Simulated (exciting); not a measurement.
# O K-edge absorption of TiZnO3, all-electron BSE

Aim: the O K absorption edge of TiZnO3 with the electron–hole interaction treated explicitly, and what each term of the kernel does.

Program: exciting sodium. Level of theory: X-ray absorption, core-level Bethe-Salpeter equation, exchange and statically screened direct term, Tamm-Dancoff, all-electron LAPW+lo LDA. Results are calculated unless marked as measured.

**1. The starting structure**

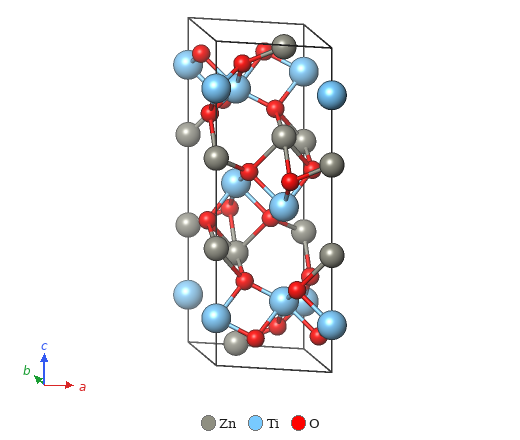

Start, viewed slightly off an axis; zinc grey, titanium blue, oxygen red. This picture shows the conventional cell, with its axes. Bonds to atoms that aren't drawn are left out. Some periodic images of atoms are drawn too.

As a file:

```cif
data_structure
_symmetry_space_group_name_H-M 'P 1'
_symmetry_Int_Tables_number 1
_cell_length_a 5.5506
_cell_length_b 5.5506
_cell_length_c 5.5506
_cell_angle_alpha 55.038
_cell_angle_beta 55.038
_cell_angle_gamma 55.038
_cell_volume 106.96
loop_
_atom_site_label
_atom_site_type_symbol
_atom_site_fract_x
_atom_site_fract_y
_atom_site_fract_z
_atom_site_occupancy
Zn1 Zn 0.36068 0.36068 0.36068 1
Zn2 Zn 0.63932 0.63932 0.63932 1
Ti3 Ti 0.14560 0.14560 0.14560 1
Ti4 Ti 0.85440 0.85440 0.85440 1
O5 O 0.77646 0.43677 0.05050 1
O6 O 0.43677 0.05050 0.77646 1
O7 O 0.05050 0.77646 0.43677 1
O8 O 0.56323 0.94950 0.22354 1
O9 O 0.22354 0.56323 0.94950 1
O10 O 0.94950 0.22354 0.56323 1
```

Differences between curves are given as r.m.s. difference over r.m.s. height.

**2. Ground state**

The species files are the program's own, with muffin-tin radii set in the input.

input.xml reads:

```
<input>
  <title>TiZnO3</title>
  <structure speciespath="." autormt="false" epslat="1.0e-5">
    <crystal>
      <basevect>4.8463918632 2.7980656469 8.8715529282</basevect>
      <basevect>-4.8463918632 2.7980656469 8.8715529282</basevect>
      <basevect>0.0000000000 -5.5961312937 8.8715529282</basevect>
    </crystal>
    <species speciesfile="Zn.xml" rmt="2.106">
      <atom coord="0.3606760000 0.3606760000 0.3606760000"/>
      <atom coord="0.6393240000 0.6393240000 0.6393240000"/>
    </species>
    <species speciesfile="Ti.xml" rmt="2.004">
      <atom coord="0.1456020000 0.1456020000 0.1456020000"/>
      <atom coord="0.8543980000 0.8543980000 0.8543980000"/>
    </species>
    <species speciesfile="O.xml" rmt="1.453">
      <atom coord="0.7764600000 0.4367720000 0.0505000000"/>
      <atom coord="0.4367720000 0.0505000000 0.7764600000"/>
      <atom coord="0.0505000000 0.7764600000 0.4367720000"/>
      <atom coord="0.5632280000 0.9495000000 0.2235400000"/>
      <atom coord="0.2235400000 0.5632280000 0.9495000000"/>
      <atom coord="0.9495000000 0.2235400000 0.5632280000"/>
    </species>
  </structure>
  <groundstate do="fromscratch" xctype="LDA_PW" ngridk="3 3 3" rgkmax="6.5" gmaxvr="14" nempty="8" swidth="0.001" maxscl="100" epsengy="1e-5"/>
</input>
```

The run is started by

```bash
$ OMP_NUM_THREADS=1 mpirun -n 2 exciting
```

Output:

```text
EXCITING SODIUM started
********************************************************************************
* Ground-state run starting from atomic densities                              *
********************************************************************************
+ Starting initialization                                                      +
 Lattice vectors (cartesian) :
      4.8463918632      2.7980656469      8.8715529282
     -4.8463918632      2.7980656469      8.8715529282
      0.0000000000     -5.5961312937      8.8715529282
 Reciprocal lattice vectors (cartesian) :
      0.6482333130      0.3742576778      0.2360798746
     -0.6482333130      0.3742576778      0.2360798746
     -0.0000000000     -0.7485153555      0.2360798746
 Unit cell volume                           :     721.8173630107
 Brillouin zone volume                      :       0.3436467812
 Species :    1 (Zn)
     parameters loaded from                 :    Zn.xml
     name                                   :    zinc
     nuclear charge                         :     -30.00000000
     electronic charge                      :      30.00000000
     atomic mass                            :  119198.67800000
     muffin-tin radius                      :       2.10600000
     # of radial points in muffin-tin       :     350
     atomic positions (lattice) :
       1 :   0.00000000  0.00000000  0.00000000
       2 :   0.27864800  0.27864800  0.27864800
 Species :    2 (Ti)
     parameters loaded from                 :    Ti.xml
     name                                   :    titanium
     nuclear charge                         :     -22.00000000
     electronic charge                      :      22.00000000
     atomic mass                            :   87256.20311000
     muffin-tin radius                      :       2.00400000
     # of radial points in muffin-tin       :     350
     atomic positions (lattice) :
       1 :   0.78492600  0.78492600  0.78492600
       2 :   0.49372200  0.49372200  0.49372200
 Species :    3 (O)
     parameters loaded from                 :    O.xml
     name                                   :    oxygen
     nuclear charge                         :      -8.00000000
     electronic charge                      :       8.00000000
     atomic mass                            :   29165.12203000
     muffin-tin radius                      :       1.45300000
     # of radial points in muffin-tin       :     250
     atomic positions (lattice) :
       1 :   0.41578400  0.07609600  0.68982400
       2 :   0.07609600  0.68982400  0.41578400
       3 :   0.68982400  0.41578400  0.07609600
       4 :   0.20255200  0.58882400  0.86286400
       5 :   0.86286400  0.20255200  0.58882400
       6 :   0.58882400  0.86286400  0.20255200
 Total number of atoms per unit cell        :      10
 Spin treatment                             :    spin-unpolarised
 Number of Bravais lattice symmetries       :      12
 Number of crystal symmetries               :       6
 k-point grid                               :       3    3    3
 Total number of k-points                   :       6
 k-point set is reduced with crystal symmetries
 R^MT_min * |G+k|_max (rgkmax)              :       6.50000000
 Species with R^MT_min                      :       3 (O)
 Maximum |G+k| for APW functions            :       4.47350310
 Maximum |G| for potential and density      :      14.00000000
 G-vector grid sizes                        :      48    48    48
 Total number of G-vectors                  :   33513
 Maximum angular momentum used for
     APW functions                          :       8
     computing H and O matrix elements      :       8
     potential and density                  :       8
     inner part of muffin-tin               :       2
 Total nuclear charge                       :    -152.00000000
 Total electronic charge                    :     152.00000000
 Total core charge                          :      56.00000000
 Total valence charge                       :      96.00000000
 Number of empty states                     :       8
 Total number of valence states             :      57
 Maximum Hamiltonian size                   :    1172
 Maximum number of plane-waves              :    1098
 Total number of local-orbitals             :      74
 Exchange-correlation type                  :       3
     Perdew-Wang, Phys. Rev. B 45, 13244 (1992)
 Smearing scheme                            :    Gaussian
 Smearing width                             :       0.00100000
 Using multisecant Broyden potential mixing
+ Ending initialization                                                        +
********************************************************************************
* Groundstate module started                                                   *
********************************************************************************
 Output level for this task is set to normal
+ Self-consistent loop started                                                 +
 Density and potential initialised from atomic data
+ SCF iteration number :    1                                                  +
 Total energy                               :     -5728.85257452
 _______________________________________________________________
 Fermi energy                               :         0.21457386
 Kinetic energy                             :      5828.55408540
 Coulomb energy                             :    -11289.54282726
 Exchange energy                            :      -255.47658862
 Correlation energy                         :       -12.38724405
 DOS at Fermi energy (states/Ha/cell)       :         0.00000000
 Electron charges :
     core                                   :        56.00000000
     core leakage                           :         0.00100455
     valence                                :        96.00000000
     interstitial                           :        15.10145581
     charge in muffin-tin spheres :
                  atom     1    Zn          :        28.00269572
                  atom     2    Zn          :        28.00269572
                  atom     3    Ti          :        18.78101380
                  atom     4    Ti          :        18.78101380
                  atom     5     O          :         7.22185419
                  atom     6     O          :         7.22185419
                  atom     7     O          :         7.22185419
                  atom     8     O          :         7.22185419
                  atom     9     O          :         7.22185419
                  atom    10     O          :         7.22185419
     total charge in muffin-tins            :       136.89854419
     total charge                           :       152.00000000
 Estimated fundamental gap                  :         0.15927064
        valence-band maximum at    2      0.3333  0.0000  0.0000
     conduction-band minimum at    3      0.3333  0.3333  0.0000
[... further iterations ...]
| Convergence targets achieved. Performing final SCF iteration                 +
 Total energy                               :     -5740.23732496
 _______________________________________________________________
 Fermi energy                               :         0.21478655
 Kinetic energy                             :      5816.83785250
 Coulomb energy                             :    -11290.08371577
 Exchange energy                            :      -254.64639292
 Correlation energy                         :       -12.34506877
 DOS at Fermi energy (states/Ha/cell)       :         0.00000000
 Electron charges :
     core                                   :        56.00000000
     core leakage                           :         0.00097676
     valence                                :        96.00000000
     interstitial                           :        16.50849677
     charge in muffin-tin spheres :
                  atom     1    Zn          :        28.27845933
                  atom     2    Zn          :        28.27845933
                  atom     3    Ti          :        19.47270482
                  atom     4    Ti          :        19.47270482
                  atom     5     O          :         6.66486249
                  atom     6     O          :         6.66486249
                  atom     7     O          :         6.66486249
                  atom     8     O          :         6.66486249
                  atom     9     O          :         6.66486249
                  atom    10     O          :         6.66486249
     total charge in muffin-tins            :       135.49150323
     total charge                           :       152.00000000
 Estimated fundamental gap                  :         0.11620291
        valence-band maximum at    3      0.3333  0.3333  0.0000
     conduction-band minimum at    3      0.3333  0.3333  0.0000
+ Self-consistent loop stopped                                                 +
 STATE.OUT is written
********************************************************************************
* Groundstate module stopped                                                   *
********************************************************************************
 Total time spent (seconds)                 :       480.81
| EXCITING SODIUM stopped                                                      =
```

The job ended after 8.1 min (2 MPI ranks of Intel Xeon at 2.50GHz (Skylake/Cascade Lake), shared host).

The mesh shows a gap of 3.16 eV. Core levels (Dirac, from the valence top):

| atom | level | energy (eV) |
| --- | --- | --- |
| Zn | 2s1/2 | -1149.2 |
| Zn | 2p1/2 | -1012.6 |
| Zn | 2p3/2 | -988.8 |
| Zn | 3s1/2 | -122.2 |
| Ti | 1s1/2 | -4848.4 |
| Ti | 2s1/2 | -529.1 |
| Ti | 2p1/2 | -441.4 |
| Ti | 2p3/2 | -435.6 |
| O | 1s1/2 | -500.2 |

**3. A richer basis for the empty states**

Each species file gets more local orbitals, built from u and its energy derivative at 0.15 Ha and u at 0.9 Ha.

input.xml is that of step 2.

SPECIES.xml, added lines reads:

```
<lo l="L">  <!-- L = 0, 1, 2 -->
  <wf matchingOrder="0" trialEnergy="0.1500" searchE="false"/>
  <wf matchingOrder="1" trialEnergy="0.1500" searchE="false"/>
  <wf matchingOrder="0" trialEnergy="0.9000" searchE="false"/>
</lo>
```

The run is started by

```bash
$ OMP_NUM_THREADS=1 mpirun -n 2 exciting
```

Output:

```text
EXCITING SODIUM started
********************************************************************************
* Ground-state run starting from atomic densities                              *
********************************************************************************
+ Starting initialization                                                      +
[... lattice and species ...]
 Spin treatment                             :    spin-unpolarised
 Number of Bravais lattice symmetries       :      12
[...]
valence-band maximum at    3      0.3333  0.3333  0.0000
     conduction-band minimum at    3      0.3333  0.3333  0.0000
+ Self-consistent loop stopped                                                 +
 STATE.OUT is written
********************************************************************************
* Groundstate module stopped                                                   *
********************************************************************************
 Total time spent (seconds)                 :       373.98
| EXCITING SODIUM stopped                                                      =
[key lines of the parts left out:]
Total energy                               :     -5740.24133523
Fermi energy                               :         0.21539049
```

Elapsed: 6.3 min, on 2 MPI ranks.

Against the first ground state the total energy moves by -11 meV an atom and the gap by 0.00 eV.

(Continued in part 2 of 3.)

[Banner, clock and machine lines of the logs are left out without a mark of their own.]

[Logs are printed without paths, hosts, clocks, repeated set-up lines and the standing remarks that a program may print on its own settings, such as how far it seeks lower states.]

[Hosts, paths, dates, database ids (printed as entryN), source tags and the programs' standing remarks are cut or masked in the printed files.]
